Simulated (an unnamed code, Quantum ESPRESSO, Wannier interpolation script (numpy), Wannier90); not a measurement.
# Berry curvature and Hall response of Ni, part 2 of 3

Wanted: a Wannier model of Ni with spin–orbit coupling, checked against the run, and its Hall response.

Quantum ESPRESSO and Wannier90; PBEsol, plane waves, spinors with spin–orbit coupling; Wannier interpolation.

So far. Step 2 (The state with spin–orbit coupling): The run ends ferromagnetic, in the typed pattern.

### 7. Check of the interpolation

Level of this step: PBEsol plane-wave DFT on spinors with spin-orbit coupling, PseudoDojo norm-conserving fully relativistic potentials; Wannier interpolation (Wannier90).

Before any sum the model is held against the path.

w.win reads:

```
(the same file with)
geninterp = true
```

The run is started by

```sh
OMP_NUM_THREADS=1 postw90.x w > geninterp.out
```

Log:

```text
[excerpt: banners, tables of k-points and intermediate centres left out]
                                    SYSTEM
                                    ------
                              Lattice Vectors (Ang)
                    a_1     0.000000   1.761935   1.761935
                    a_2     1.761935   0.000000   1.761935
                    a_3     1.761935   1.761935   0.000000
                   Unit Cell Volume:      10.93955  (Ang^3)
                        Reciprocal-Space Vectors (Ang^-1)
                    b_1    -1.783035   1.783035   1.783035
                    b_2     1.783035  -1.783035   1.783035
                    b_3     1.783035   1.783035  -1.783035
 *----------------------------------------------------------------------------*
 |   Site       Fractional Coordinate          Cartesian Coordinate (Ang)     |
 +----------------------------------------------------------------------------+
 | ni   1   0.00000   0.00000   0.00000   |    0.00000   0.00000   0.00000    |
 *----------------------------------------------------------------------------*
 *-------------------------------- POSTW90 -----------------------------------*
 |  Number of Wannier Functions               :                18             |
 |  Number of electrons per state             :                 1             |
 |  Scissor shift applied to conduction bands :             0.000             |
 |  Number of valence bands                   :       not defined             |
 |  Fermi energy (eV)                         :             0.000             |
 |  Output verbosity (1=low, 5=high)          :                 1             |
 |  Timing Level (1=low, 5=high)              :                 1             |
 |  Optimisation (0=memory, 3=speed)          :                 3             |
[... cut ...]
 |  Global interpolation k-points defined     :                 F             |
 *----------------------------------------------------------------------------*
 *----------------------------------------------------------------------------*
 *------------------------Generic Band Interpolation--------------------------*
 |  Compute Properties at given k-points      :                 T             |
 |  Calculate band gradients                  :                 F             |
 |  Write data into a single file             :                 T             |
 *----------------------------------------------------------------------------*
 *---------------------------------- K-MESH ----------------------------------*
 +----------------------------------------------------------------------------+
 |                    Distance to Nearest-Neighbour Shells                    |
 |                    ------------------------------------                    |
 |          Shell             Distance (Ang^-1)          Multiplicity         |
 |          -----             -----------------          ------------         |
 +----------------------------------------------------------------------------+
 | The b-vectors are chosen automatically                                     |
 | The following shells are used:                       1                     |
 +----------------------------------------------------------------------------+
 |                        Shell   # Nearest-Neighbours                        |
 |                        -----   --------------------                        |
 |                          1               8                                 |
 +----------------------------------------------------------------------------+
 | Completeness relation is fully satisfied [Eq. (B1), PRB 56, 12847 (1997)]  |
 +----------------------------------------------------------------------------+
 |                  b_k Vectors (Ang^-1) and Weights (Ang^2)                  |
 |                  ----------------------------------------                  |
 |            No.         b_k(x)      b_k(y)      b_k(z)        w_b           |
 |            ---        --------------------------------     --------        |
 +----------------------------------------------------------------------------+
 |                           b_k Directions (Ang^-1)                          |
 |                           -----------------------                          |
 |            No.           x           y           z                         |
 |            ---        --------------------------------                     |
 +----------------------------------------------------------------------------+
 Reading restart information from file w.chk :
 written on   at 19:27:10 ... done
 *---------------------------------------------------------------------------*
 |                      Generic Band Interpolation routines                  |
 *---------------------------------------------------------------------------*
 |                                All done.                                  |
 *---------------------------------------------------------------------------*
 All done: postw90 exiting
```

Wannier model against the run's bands. Electronic bands along the path, in eV, zero at the Fermi level; # counts the bands kept:

```csv
point,#7,#8,#9,#10,#11,#12
Γ,-1.70,-1.66,-1.33,-1.32,-0.61,-0.61
X,-0.56,0.12,0.40,0.41,2.13,2.16
U,-1.19,-0.84,-0.46,0.12,5.72,5.96
K,-1.19,-0.84,-0.46,0.12,5.72,5.96
Γ,-1.70,-1.66,-1.33,-1.32,-0.61,-0.61
L,-0.73,-0.67,-0.38,-0.34,0.16,0.21
```

The same for DFT:

```csv
point,#7,#8,#9,#10,#11,#12
Γ,-1.70,-1.66,-1.33,-1.32,-0.61,-0.61
X,-0.56,0.12,0.40,0.41,2.26,2.28
U,-1.19,-0.84,-0.46,0.13,5.55,5.80
K,-1.19,-0.84,-0.46,0.12,5.55,5.80
Γ,-1.70,-1.66,-1.33,-1.32,-0.61,-0.61
L,-0.73,-0.68,-0.48,-0.43,0.15,0.20
```

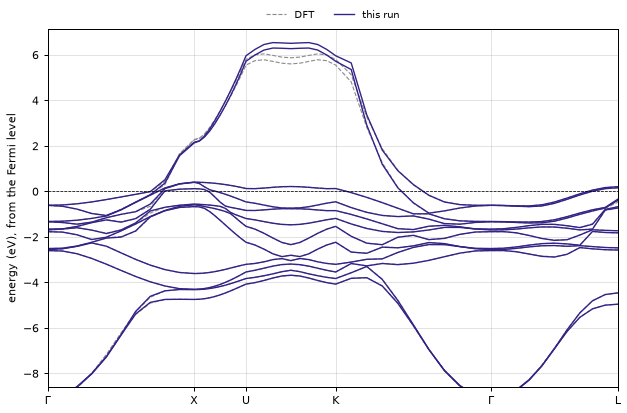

Electronic bands along the path; dashed: DFT.

Numbers from this step:

- miss along the path near the Fermi energy, r.m.s.: 0.0137 eV
- miss along the path near the Fermi energy, largest: 0.0963 eV

### 8. Hall conductivity by postw90

postw90 sums the same curvature point by point at zero temperature, here on a coarse mesh as a check of size and sign.

w.win reads:

```
(the same file with)
berry = true
berry_task = ahc
berry_kmesh = 35 35 35
berry_curv_adpt_kmesh = 3
berry_curv_adpt_kmesh_thresh = 200
fermi_energy_min = 17.3116
fermi_energy_max = 19.3116
fermi_energy_step = 0.1
```

The run is started by

```sh
OMP_NUM_THREADS=1 mpirun -n 4 postw90.x w > ahc.out
```

Log:

```text
[excerpt: banners, tables of k-points and intermediate centres left out]
                                    SYSTEM
                                    ------
                              Lattice Vectors (Ang)
                    a_1     0.000000   1.761935   1.761935
                    a_2     1.761935   0.000000   1.761935
                    a_3     1.761935   1.761935   0.000000
                   Unit Cell Volume:      10.93955  (Ang^3)
                        Reciprocal-Space Vectors (Ang^-1)
                    b_1    -1.783035   1.783035   1.783035
                    b_2     1.783035  -1.783035   1.783035
                    b_3     1.783035   1.783035  -1.783035
 *----------------------------------------------------------------------------*
 |   Site       Fractional Coordinate          Cartesian Coordinate (Ang)     |
 +----------------------------------------------------------------------------+
 | ni   1   0.00000   0.00000   0.00000   |    0.00000   0.00000   0.00000    |
 *----------------------------------------------------------------------------*
 *-------------------------------- POSTW90 -----------------------------------*
 |  Number of Wannier Functions               :                18             |
 |  Number of electrons per state             :                 1             |
 |  Scissor shift applied to conduction bands :             0.000             |
 |  Number of valence bands                   :       not defined             |
 |  Fermi energy     :      21 steps from   17.312 to   19.312 eV             |
 |  Output verbosity (1=low, 5=high)          :                 1             |
 |  Timing Level (1=low, 5=high)              :                 1             |
 |  Optimisation (0=memory, 3=speed)          :                 3             |
[... cut ...]
 ==========    -0.6173    -0.6173  1176.4781
 Fermi energy (ev):   18.3116
  Points triggering refinement:   62( 0.14%)
 AHC (S/cm)       x          y          z
 ==========    -0.9784    -0.9784   767.6925
 Fermi energy (ev):   18.4116
  Points triggering refinement:  104( 0.24%)
 AHC (S/cm)       x          y          z
 ==========   -11.7096   -11.7096  1645.3425
 Fermi energy (ev):   18.5116
  Points triggering refinement:   56( 0.13%)
 AHC (S/cm)       x          y          z
 ==========    -4.5348    -4.5348  1200.0280
 Fermi energy (ev):   18.6116
  Points triggering refinement:    0( 0.00%)
 AHC (S/cm)       x          y          z
 ==========    -0.0000    -0.0000   961.7613
 Fermi energy (ev):   18.7116
  Points triggering refinement:    0( 0.00%)
 AHC (S/cm)       x          y          z
 ==========    -0.0000     0.0000   473.3760
 Fermi energy (ev):   18.8116
  Points triggering refinement:    0( 0.00%)
 AHC (S/cm)       x          y          z
 ==========    -0.0000    -0.0000   271.5142
 Fermi energy (ev):   18.9116
  Points triggering refinement:    0( 0.00%)
 AHC (S/cm)       x          y          z
 ==========    -0.0000     0.0000   210.6037
 Fermi energy (ev):   19.0116
  Points triggering refinement:    0( 0.00%)
 AHC (S/cm)       x          y          z
 ==========     0.0000     0.0000   184.5144
 Fermi energy (ev):   19.1116
  Points triggering refinement:    0( 0.00%)
 AHC (S/cm)       x          y          z
 ==========     0.0000     0.0000   138.9330
 Fermi energy (ev):   19.2116
  Points triggering refinement:    0( 0.00%)
 AHC (S/cm)       x          y          z
 ==========     0.0000     0.0000   115.8754
 Fermi energy (ev):   19.3116
  Points triggering refinement:    0( 0.00%)
 AHC (S/cm)       x          y          z
 ==========     0.0000     0.0000   100.4904
 All done: postw90 exiting
```

T = 0 K, mesh [35, 35, 35]. The anomalous Hall conductivity, xy by shift of the Fermi energy, zero at the Fermi energy typed for the model:

```csv
shift of the Fermi energy (eV),"anomalous Hall conductivity, xy (S/cm)"
-1.000,-1285
-0.900,-1879
-0.800,-1514
-0.700,-2556
-0.600,-1534
-0.500,-521
-0.400,-384
-0.300,-23.7
-0.200,242
-0.100,1176
0.000,768
0.100,1645
0.200,1200
0.300,962
0.400,473
0.500,272
0.600,211
0.700,184
0.800,139
0.900,116
1.000,100
```

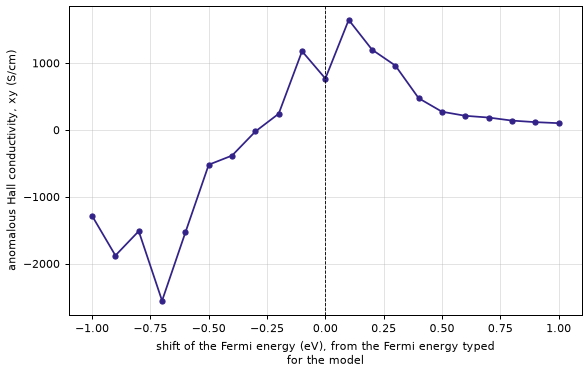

Anomalous Hall conductivity, xy against shift of the Fermi energy.

The scan is centred on the Fermi energy typed for the model. At zero temperature and on this coarse mesh it is a rough check: at zero shift it gives (-1, -1, 768) S/cm, and the dense sum at 300 K, made further on, gives (0, 0, 2301) at a Fermi energy moved by +18 meV. The two lie far apart, so the check confirms nothing.

### 9. Orbital magnetisation by postw90

The orbital magnetisation comes from the same model with one more set of matrix elements.

w.win reads:

```
(the same file with)
berry = true
berry_task = morb
berry_kmesh = 42 42 42
fermi_energy = 18.3116
```

The run is started by

```sh
OMP_NUM_THREADS=1 mpirun -n 4 postw90.x w > morb.out
```

Log:

```text
[excerpt: banners, tables of k-points and intermediate centres left out]
                                    SYSTEM
                                    ------
                              Lattice Vectors (Ang)
                    a_1     0.000000   1.761935   1.761935
                    a_2     1.761935   0.000000   1.761935
                    a_3     1.761935   1.761935   0.000000
                   Unit Cell Volume:      10.93955  (Ang^3)
                        Reciprocal-Space Vectors (Ang^-1)
                    b_1    -1.783035   1.783035   1.783035
                    b_2     1.783035  -1.783035   1.783035
                    b_3     1.783035   1.783035  -1.783035
 *----------------------------------------------------------------------------*
 |   Site       Fractional Coordinate          Cartesian Coordinate (Ang)     |
 +----------------------------------------------------------------------------+
 | ni   1   0.00000   0.00000   0.00000   |    0.00000   0.00000   0.00000    |
 *----------------------------------------------------------------------------*
 *-------------------------------- POSTW90 -----------------------------------*
 |  Number of Wannier Functions               :                18             |
 |  Number of electrons per state             :                 1             |
 |  Scissor shift applied to conduction bands :             0.000             |
 |  Number of valence bands                   :       not defined             |
 |  Fermi energy (eV)                         :            18.312             |
 |  Output verbosity (1=low, 5=high)          :                 1             |
 |  Timing Level (1=low, 5=high)              :                 1             |
 |  Optimisation (0=memory, 3=speed)          :                 3             |
[... cut ...]
 |  Upper eigenvalue for optical responses    :            21.977             |
 |  Using global smearing parameters                                          |
 |  Grid size                                 :    42 x  42 x  42             |
 |  Adaptive refinement                       :              none             |
 *----------------------------------------------------------------------------*
 *---------------------------------- K-MESH ----------------------------------*
 +----------------------------------------------------------------------------+
 |                    Distance to Nearest-Neighbour Shells                    |
 |                    ------------------------------------                    |
 |          Shell             Distance (Ang^-1)          Multiplicity         |
 |          -----             -----------------          ------------         |
 +----------------------------------------------------------------------------+
 | The b-vectors are chosen automatically                                     |
 | The following shells are used:                       1                     |
 +----------------------------------------------------------------------------+
 |                        Shell   # Nearest-Neighbours                        |
 |                        -----   --------------------                        |
 |                          1               8                                 |
 +----------------------------------------------------------------------------+
 | Completeness relation is fully satisfied [Eq. (B1), PRB 56, 12847 (1997)]  |
 +----------------------------------------------------------------------------+
 |                  b_k Vectors (Ang^-1) and Weights (Ang^2)                  |
 |                  ----------------------------------------                  |
 |            No.         b_k(x)      b_k(y)      b_k(z)        w_b           |
 |            ---        --------------------------------     --------        |
 +----------------------------------------------------------------------------+
 |                           b_k Directions (Ang^-1)                          |
 |                           -----------------------                          |
 |            No.           x           y           z                         |
 |            ---        --------------------------------                     |
 +----------------------------------------------------------------------------+
 Reading restart information from file w.chk :
 written on   at 19:27:10 ... done
 Reading overlaps from w.mmn in get_AA_R
 Reading overlaps from w.mmn in get_BB_R
 Reading uHu overlaps from w.uHu in get_CC_R
 Properties calculated in module  b e r r y
   * Orbital magnetization
 Interpolation grid: 42 42 42
 Fermi energy (ev) =   18.311600
 M_orb (bohr magn/cell)        x          y          z
 ======================      0.0000000057     0.0000000059    -0.0545351916
 All done: postw90 exiting
```

M_orb = (0.0000, 0.0000, -0.0545) μB a cell, in postw90's sign (it counts the electron's negative charge, so orbital angular momentum parallel to the spin gives a negative number along the spin axis). The atom-centred orbital moment of the model is 0.058 μB; the modern theory also counts itinerant currents.

(Part 2 of 3 ends here.)

[Logs and program files are shortened in this print: banners, set-up blocks, solver, clock and traceback lines can be left out without a mark of their own.]

[Logs are printed without paths, hosts, clocks, repeated set-up lines and the standing remarks that a program may print on its own settings, such as how far it seeks lower states.]

[Hosts, paths, dates, database ids (printed as entryN), source tags and the programs' standing remarks are cut or masked in the printed files.]

[Where a cell is said to come from a database of computed structures, the database is the Materials Project.]

[Lattice constants of own cells that a recipe calls measured were typed without a cited source.]

[This study's Quantum ESPRESSO runs used version 7.5.]
